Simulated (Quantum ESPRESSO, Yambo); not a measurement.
# Excitons of CsH (Fm-3m): kernels and approximations, part 2 of 3

Wanted: excitons and ε₂ of CsH (Fm-3m), with cost.

Quantum ESPRESSO 7.5 and Yambo 5.3.0; PBEsol and many-body steps on it, plane waves. Known limits of the many-body steps: not at the basis limit; no spin-orbit coupling; bindings not settled in the k mesh.

So far. Step 4 (Screening and self-energy, 4×4×4 mesh, 152 bands …): The gap on the mesh goes from 2.15 eV to 4.31 eV, a correction of +2.16 eV. Step 5 (Excitons): The lowest state lies at 3.526 eV, 0.783 eV under the direct gap.

The database entry behind the starting cell differs from later determinations by our own check (0.1 to 0.3 % short, probably kX units), so it need not match the best structure at ambient conditions.

### Step 6. Levels from G0W0

This step: Bethe-Salpeter equation on PBEsol with G0W0 levels, plane waves, norm-conserving pseudopotentials.

bse4.in reads:

```
optics
bss
bse
em1s
dipoles
rim_cut
RandQpts= 1000000
RandGvec= 1 RL
Chimod= "HARTREE"
BSKmod= "SEX"
BSEmod= "resonant"
BSSmod= "d"
BSENGexx= 30 Ry
BSENGBlk= 6 Ry
% BSEQptR
 1 | 1 |
%
% BSEBands
 2 | 10 |
%
% BEnRange
 0 | 8 | eV
%
% BDmRange
 0.1 | 0.1 | eV
%
BEnSteps= 161
% BLongDir
 1 | 0 | 0 |
%
% BndsRnXs
 1 | 73 |
%
NGsBlkXs= 6 Ry
% LongDrXs
 1 | 1 | 1 |
%
KfnQPdb= "E < ./gw1/ndb.QP"
WRbsWF
```

Command:

```bash
$ OMP_NUM_THREADS=1 mpirun -n 4 yambo -F bse4.in -J bse4,bse3_W -C bse4 > bse4.log
```

The log of the run:

```text
 Yambo, version 5.3.0

 [02] CORE Variables Setup
 =========================

  [... cell, symmetries and grids as in the set-up ...]

  [02.05] Energies & Occupations
  ==============================

  [X] === General ===
  [X] Electronic Temperature                        :  0.000000  0.000000 [eV K]
  [X] Bosonic    Temperature                        :  0.000000  0.000000 [eV K]
  [X] Finite Temperature mode                       : no
  [X] El. density                                   :  0.15432E+24 [cm-3]
  [X] Fermi Level                                   :  3.261446 [eV]

  [X] === Gaps and Widths ===
  [X] Conduction Band Min                           :  2.149182 [eV]
  [X] Valence Band Max                              :  0.000000 [eV]
  [X] Filled Bands                                  :   5
  [X] Empty Bands                                   :    6  152
  [X] Direct Gap                                    :  2.149182 [eV]
  [X] Direct Gap localized at k                     :  3
  [X] Indirect Gap                                  :  2.149182 [eV]
  [X] Indirect Gap between kpts                     :  3  3
  [X] Last valence band width                       :  1.775611 [eV]
  [X] 1st conduction band width                     :  2.995424 [eV]

 [03] Transferred momenta grid and indexing
 ==========================================

 IBZ Q-points                                      :   8
 BZ  Q-points                                      :   64

 K/Q-points units:
 rlu = crystal or reduced units; cc = cartesian coordinates; iku = interal k-units

 Q [1]          [rlu]:  0.000000  0.000000  0.000000
 Q [2]          [rlu]: -0.48926E-17 -0.48926E-17  0.25000
 Q [3]          [rlu]:  0.97851E-17  0.97851E-17 -0.50000
[...]
[K+QP] Fermi Level                                : -1.627638 [eV]

  [K+QP] === Gaps and Widths ===
  [K+QP] Conduction Band Min                        :  4.308738 [eV]
  [K+QP] Valence Band Max                           :  0.000000 [eV]
  [K+QP] Filled Bands                               :   5
  [K+QP] Empty Bands                                :    6  152
  [K+QP] Direct Gap                                 :  4.308738 [eV]
  [K+QP] Direct Gap localized at k                  :  3
  [K+QP] Indirect Gap                               :  4.308738 [eV]
  [K+QP] Indirect Gap between kpts                  :  3  3
  [K+QP] Last valence band width                    :  1.852397 [eV]
  [K+QP] 1st conduction band width                  :  3.320618 [eV]

  [coarse-grid] Minimum Bare Gap        [ev]:  2.149182
  [coarse-grid] Minimum Gap Correction  [ev]:  2.159556

  Eqp @ K [1]
  -21.85480  -8.28719  -8.28737  -8.28740  -1.85240   7.62936   7.62919   7.62923
    7.95125   9.52280   9.52280  10.85079  11.75972  11.75972  11.75972  17.13904
  Eqp @ K [2]
  -21.83535  -8.76281  -8.33137  -8.33136  -0.95534   5.71415   7.64002   7.64019
[...]
Eqp @ K [3]
[...]
Eqp @ K [4]
[...]
Eqp @ K [5]
[...]
[... 2 further k-points ...]
  Eqp @ K [8]
  -21.77141  -8.81414  -8.81420  -8.61883  -0.77439   6.34461   6.34458   7.47702
   10.91347  11.21603  11.21603  11.39233  11.90855  15.24949  15.24949  15.96356

 [06] Dipoles
 ============

  [06.01] Setup: observables and procedures
  =========================================

  [WARNING] [r,Vnl^pseudo] included in position and velocity dipoles.

  [WARNING] In case H contains other non local terms, these are neglected

 [07] Static Dielectric Matrix
 =============================

    [08.01.05.02] Main kernel loop
    ==============================

    [08.01.05.03] Wave-Function Phases
    ==================================

    [BSE] WF phases found       :  53.18287 [o/o]

   [08.01.06] BSE solver(s) @q1
   ============================

   [08.01.07] Diago Solver @q1
   ===========================

 [11] Game Over & Game summary
```

This step gave:

```yaml
transitions_in_the_window: 1280
direct_gap_of_the_transition_levels: 4.309 eV
lowest_state: 3.531 eV
first_strong_exciton_over_a_fiftieth_of_the_strongest_listed: 3.531 eV
binding_of_the_lowest_state_below_the_direct_gap: 0.7781 eV
coulomb_term_of_one_mesh_cell: 0.8369 eV
```

The binding is 0.93 times the screened Coulomb term of one mesh cell (0.84 eV), so it is not shown settled.

The lowest state lies at 3.531 eV, 0.778 eV under the direct gap.

The program warns that the window of bands cuts a degenerate level, which breaks the symmetry of states and spectrum.

### Step 7. Triplet (no exchange term)

This step: Bethe-Salpeter equation on PBEsol with a scissors shift, plane waves, norm-conserving pseudopotentials.

bse5.in, as its differences from bse4.in of step 6:

```diff
@@ -12,3 +12,3 @@
 BSSmod= "d"
-BSENGexx= 30 Ry
+BSENGexx= 1 RL
 BSENGBlk= 6 Ry
@@ -37,3 +37,5 @@
 %
-KfnQPdb= "E < ./gw1/ndb.QP"
+% KfnQP_E
+ 2.16 | 1.0 | 1.0 |
+%
 WRbsWF
```

Command:

```bash
$ OMP_NUM_THREADS=1 mpirun -n 4 yambo -F bse5.in -J bse5,bse3_W -C bse5 > bse5.log
```

The log of the run:

```text
 Yambo, version 5.3.0

 [02] CORE Variables Setup
 =========================

  [... cell, symmetries and grids as in the set-up ...]

  [02.05] Energies & Occupations
  ==============================

  [X] === General ===
  [X] Electronic Temperature                        :  0.000000  0.000000 [eV K]
  [X] Bosonic    Temperature                        :  0.000000  0.000000 [eV K]
  [X] Finite Temperature mode                       : no
  [X] El. density                                   :  0.15432E+24 [cm-3]
  [X] Fermi Level                                   :  3.261446 [eV]

  [X] === Gaps and Widths ===
  [X] Conduction Band Min                           :  2.149182 [eV]
  [X] Valence Band Max                              :  0.000000 [eV]
  [X] Filled Bands                                  :   5
  [X] Empty Bands                                   :    6  152
  [X] Direct Gap                                    :  2.149182 [eV]
  [X] Direct Gap localized at k                     :  3
  [X] Indirect Gap                                  :  2.149182 [eV]
  [X] Indirect Gap between kpts                     :  3  3
  [X] Last valence band width                       :  1.775611 [eV]
  [X] 1st conduction band width                     :  2.995424 [eV]

 [03] Transferred momenta grid and indexing
 ==========================================

 IBZ Q-points                                      :   8
 BZ  Q-points                                      :   64

 K/Q-points units:
 rlu = crystal or reduced units; cc = cartesian coordinates; iku = interal k-units

 Q [1]          [rlu]:  0.000000  0.000000  0.000000
 Q [2]          [rlu]: -0.48926E-17 -0.48926E-17  0.25000
 Q [3]          [rlu]:  0.97851E-17  0.97851E-17 -0.50000
[...]
[K+QP] Fermi Level                                :  0.000000 [eV]

  [K+QP] === Gaps and Widths ===
  [K+QP] Conduction Band Min                        :  4.309182 [eV]
  [K+QP] Valence Band Max                           :  0.000000 [eV]
  [K+QP] Filled Bands                               :   5
  [K+QP] Empty Bands                                :    6  152
  [K+QP] Direct Gap                                 :  4.309182 [eV]
  [K+QP] Direct Gap localized at k                  :  3
  [K+QP] Indirect Gap                               :  4.309182 [eV]
  [K+QP] Indirect Gap between kpts                  :  3  3
  [K+QP] Last valence band width                    :  1.775611 [eV]
  [K+QP] 1st conduction band width                  :  2.995424 [eV]

  [coarse-grid] Minimum Bare Gap        [ev]:  2.149182
  [coarse-grid] Minimum Gap Correction  [ev]:  2.160000

  Eqp @ K [1]
  -21.45331  -7.88570  -7.88570  -7.88570  -1.77561   7.30461   7.30461   7.30461
    7.97364   9.07804   9.07804  10.40602  11.31496  11.31496  11.31496  16.69428
  Eqp @ K [2]
  -21.41468  -8.34214  -7.93327  -7.93327  -0.94896   5.67698   7.32457   7.32457
[...]
Eqp @ K [3]
[...]
Eqp @ K [4]
[...]
Eqp @ K [5]
[...]
[... 2 further k-points ...]
  Eqp @ K [8]
  -21.35025  -8.39298  -8.39298  -8.20460  -0.73528   6.24501   6.24501   7.24078
   10.46663  10.85902  10.85902  11.03533  11.55155  14.89248  14.89248  15.60656

 [06] Dipoles
 ============

  [06.01] Setup: observables and procedures
  =========================================

  [WARNING] [r,Vnl^pseudo] included in position and velocity dipoles.

  [WARNING] In case H contains other non local terms, these are neglected

 [07] Static Dielectric Matrix
 =============================

    [08.01.05.02] Main kernel loop
    ==============================

    [08.01.05.03] Wave-Function Phases
    ==================================

    [BSE] WF phases found       :  53.18287 [o/o]

   [08.01.06] BSE solver(s) @q1
   ============================

   [08.01.07] Diago Solver @q1
   ===========================

 [11] Game Over & Game summary
```

The lowest triplet lies at 3.446 eV; without spin-orbit coupling triplets are dark, so no spectrum is read.

The program warns that the window of bands cuts a degenerate level, which breaks the symmetry of states and spectrum.

### Step 8. Beyond Tamm-Dancoff

bse6.in, as its differences from bse5.in of step 7:

```diff
@@ -10,5 +10,5 @@
 BSKmod= "SEX"
-BSEmod= "resonant"
+BSEmod= "coupling"
 BSSmod= "d"
-BSENGexx= 1 RL
+BSENGexx= 30 Ry
 BSENGBlk= 6 Ry
```

Command:

```bash
$ OMP_NUM_THREADS=1 mpirun -n 4 yambo -F bse6.in -J bse6,bse3_W -C bse6 > bse6.log
```

The log of the run:

```text
 Yambo, version 5.3.0

 [02] CORE Variables Setup
 =========================

  [... cell, symmetries and grids as in the set-up ...]

  [02.05] Energies & Occupations
  ==============================

  [X] === General ===
  [X] Electronic Temperature                        :  0.000000  0.000000 [eV K]
  [X] Bosonic    Temperature                        :  0.000000  0.000000 [eV K]
  [X] Finite Temperature mode                       : no
  [X] El. density                                   :  0.15432E+24 [cm-3]
[...]
=========================================

  [WARNING] [r,Vnl^pseudo] included in position and velocity dipoles.

  [WARNING] In case H contains other non local terms, these are neglected

 [07] Static Dielectric Matrix
 =============================

    [08.01.05.02] Main kernel loop
    ==============================

    [08.01.05.03] Wave-Function Phases
    ==================================

    [BSE] WF phases found       :  53.18287 [o/o]

   [08.01.06] BSE solver(s) @q1
   ============================

   [08.01.07] Diago Solver @q1
   ===========================

   [WARNING] Parallel non-herm diag not yet implemented. Switching to LK

 [11] Game Over & Game summary
```

Numbers from this step:

```
transitions in the window                                      : 1280
direct gap of the transition levels                            : 4.309 eV
lowest state                                                   : 3.521 eV
first strong exciton (over a fiftieth of the strongest listed) : 3.521 eV
binding of the lowest state below the direct gap               : 0.7883 eV
Coulomb term of one mesh cell                                  : 0.8369 eV
```

The binding is 0.94 times the screened Coulomb term of one mesh cell (0.84 eV), so it is not shown settled.

The lowest state lies at 3.521 eV, 0.788 eV under the direct gap.

The program warns that the window of bands cuts a degenerate level, which breaks the symmetry of states and spectrum.

### Step 9. Finite momentum (q 2)

bse7.in reads:

```
optics
bss
bse
em1s
dipoles
rim_cut
RandQpts= 1000000
RandGvec= 1 RL
Chimod= "HARTREE"
BSKmod= "SEX"
BSEmod= "resonant"
BSSmod= "d"
BSENGexx= 30 Ry
BSENGBlk= 6 Ry
% BSEQptR
 2 | 2 |
%
% BSEBands
 2 | 10 |
%
% BEnRange
 0 | 7 | eV
%
% BDmRange
 0.1 | 0.1 | eV
%
BEnSteps= 141
% BLongDir
 1 | 0 | 0 |
%
% BndsRnXs
 1 | 73 |
%
NGsBlkXs= 6 Ry
% LongDrXs
 1 | 1 | 1 |
%
% KfnQP_E
 2.16 | 1.0 | 1.0 |
%
WRbsWF
```

Command:

```bash
$ OMP_NUM_THREADS=1 mpirun -n 4 yambo -F bse7.in -J bse7,bse3_W -C bse7 > bse7.log
```

The log of the run:

```text
 Yambo, version 5.3.0

 [02] CORE Variables Setup
 =========================

  [... cell, symmetries and grids as in the set-up ...]

  [02.05] Energies & Occupations
  ==============================

  [X] === General ===
  [X] Electronic Temperature                        :  0.000000  0.000000 [eV K]
  [X] Bosonic    Temperature                        :  0.000000  0.000000 [eV K]
  [X] Finite Temperature mode                       : no
  [X] El. density                                   :  0.15432E+24 [cm-3]
[...]
[06] Dipoles
 ============

  [06.01] Setup: observables and procedures
  =========================================

  [WARNING] [r,Vnl^pseudo] included in position and velocity dipoles.

  [WARNING] In case H contains other non local terms, these are neglected

 [07] Static Dielectric Matrix
 =============================

    [08.01.05.02] Main kernel loop
    ==============================

    [08.01.05.03] Wave-Function Phases
    ==================================

    [BSE] WF phases found       :  53.18287 [o/o]

   [08.01.06] BSE solver(s) @q2
   ============================

   [08.01.07] Diago Solver @q2
   ===========================

 [11] Game Over & Game summary
```

This step gave:

* transitions in the window: 1280
* lowest state: 4.100 eV
* first strong exciton (over a fiftieth of the strongest listed): 4.150 eV

The lowest state lies at 4.100 eV.

The program warns that the window of bands cuts a degenerate level, which breaks the symmetry of states and spectrum.

### Step 10. Finite momentum (q 3)

bse8.in, as its differences from bse7.in of step 9:

```diff
@@ -15,3 +15,3 @@
 % BSEQptR
- 2 | 2 |
+ 3 | 3 |
 %
```

Command:

```bash
$ OMP_NUM_THREADS=1 mpirun -n 4 yambo -F bse8.in -J bse8,bse3_W -C bse8 > bse8.log
```

The log of the run:

```text
 Yambo, version 5.3.0

 [02] CORE Variables Setup
 =========================

  [... cell, symmetries and grids as in the set-up ...]

  [02.05] Energies & Occupations
  ==============================

  [X] === General ===
  [X] Electronic Temperature                        :  0.000000  0.000000 [eV K]
  [X] Bosonic    Temperature                        :  0.000000  0.000000 [eV K]
  [X] Finite Temperature mode                       : no
  [X] El. density                                   :  0.15432E+24 [cm-3]
[...]
[06] Dipoles
 ============

  [06.01] Setup: observables and procedures
  =========================================

  [WARNING] [r,Vnl^pseudo] included in position and velocity dipoles.

  [WARNING] In case H contains other non local terms, these are neglected

 [07] Static Dielectric Matrix
 =============================

    [08.01.05.02] Main kernel loop
    ==============================

    [08.01.05.03] Wave-Function Phases
    ==================================

    [BSE] WF phases found       :  53.18287 [o/o]

   [08.01.06] BSE solver(s) @q3
   ============================

   [08.01.07] Diago Solver @q3
   ===========================

 [11] Game Over & Game summary
```

Numbers from this step:

| Quantity | Value |
| --- | --- |
| transitions in the window | 1280 |
| lowest state | 4.391 eV |
| first strong exciton (over a fiftieth of the strongest listed) | 4.647 eV |

The lowest state lies at 4.391 eV.

The ε₂ has structure finer than the step of the table below, so its rows give means over 0.5 eV, whole bins alone (the curve runs from 0 to 7 eV). Peaks (eV: height): BSE 5.00: 7.08, 6.90: 3.79; no electron-hole interaction 6.30: 2.82.

Longitudinal response along q; broadening 0.1 eV; transition window only; momentum transfer q number 3. Limits: finite bands, cutoff and mesh; no spin-orbit coupling; exciton not shown settled in the k mesh. Table of ε₂ by photon energy; means over each step:

```
photon energy (eV)      BSE  no electron-hole interaction
               0.5  0.00904                       0.00466
               1.0   0.0110                       0.00532
               1.5   0.0138                       0.00614
               2.0   0.0179                       0.00720
               2.5   0.0244                       0.00861
               3.0   0.0362                        0.0106
               3.5   0.0619                        0.0135
               4.0    0.148                        0.0181
               4.5     1.07                        0.0264
               5.0     3.87                        0.0474
               5.5     1.21                         0.141
               6.0     1.03                         0.855
               6.5     1.13                          1.68
```

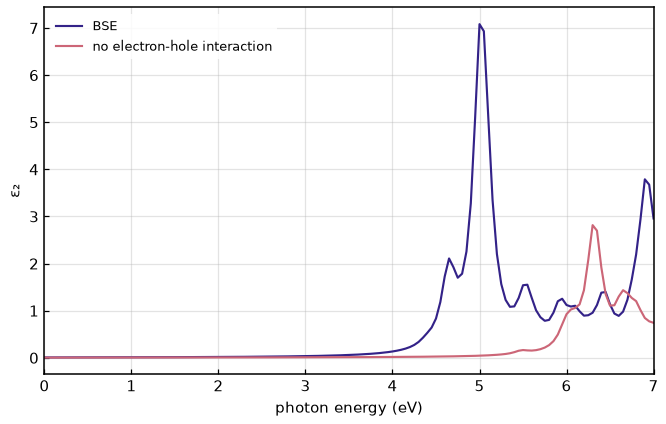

ε₂, plotted against photon energy.

The program warns that the window of bands cuts a degenerate level, which breaks the symmetry of states and spectrum.

### Step 11. RPA with local fields (no direct term)

bse9.in reads:

```
optics
bss
bse
em1s
dipoles
rim_cut
RandQpts= 1000000
RandGvec= 1 RL
Chimod= "HARTREE"
BSKmod= "HARTREE"
BSEmod= "resonant"
BSSmod= "h"
BSENGexx= 30 Ry
BSENGBlk= 6 Ry
% BSEQptR
 1 | 1 |
%
% BSEBands
 2 | 11 |
%
% BEnRange
 0 | 9 | eV
%
% BDmRange
 0.1 | 0.1 | eV
%
BEnSteps= 181
% BLongDir
 1 | 0 | 0 |
%
% BndsRnXs
 1 | 73 |
%
NGsBlkXs= 6 Ry
% LongDrXs
 1 | 1 | 1 |
%
% KfnQP_E
 2.16 | 1.0 | 1.0 |
%
BSHayTrs= -0.02
```

Command:

```bash
$ OMP_NUM_THREADS=1 mpirun -n 4 yambo -F bse9.in -J bse9,bse3_W -C bse9 > bse9.log
```

The log of the run:

```text
 Yambo, version 5.3.0

 [02] CORE Variables Setup
 =========================

  [... cell, symmetries and grids as in the set-up ...]

  [02.05] Energies & Occupations
  ==============================

  [X] === General ===
  [X] Electronic Temperature                        :  0.000000  0.000000 [eV K]
  [X] Bosonic    Temperature                        :  0.000000  0.000000 [eV K]
  [X] Finite Temperature mode                       : no
  [X] El. density                                   :  0.15432E+24 [cm-3]
[...]
===========================

  [08.02] BSE solver(s) @q1
  =========================

  [08.03] Haydock Solver in the optics basis @q1 using the hermitian scheme
  =========================================================================

  Accuracy (requested)      : -0.020000 [o/o]

  [WARNING] [EPS_extend] Possible inaccuracy in the EPS prolungation

  [WARNING] [EPS_extend] Possible inaccuracy in the EPS prolungation

  [WARNING] [EPS_extend] Possible inaccuracy in the EPS prolungation

  [WARNING] [EPS_extend] Possible inaccuracy in the EPS prolungation

  [WARNING] [EPS_extend] Possible inaccuracy in the EPS prolungation
  Iterations                :   54

 [11] Game Over & Game summary
```

Numbers from this step:

```
transitions in the window           : 1536
direct gap of the transition levels : 4.309 eV
```

(Part 2 of 3 ends here.)

[Paths, hosts, dates, memory and timing lines, banners, echoed tables and standing remarks are left out of the program output.]

[Logs are printed without paths, hosts, clocks, repeated set-up lines and the standing remarks that a program may print on its own settings, such as how far it seeks lower states.]

[Runs of the session that timed out or met a known fault of the program may be left out.]

[Hosts, paths, dates, database ids (printed as entryN), source tags and the programs' standing remarks are cut or masked in the printed files.]
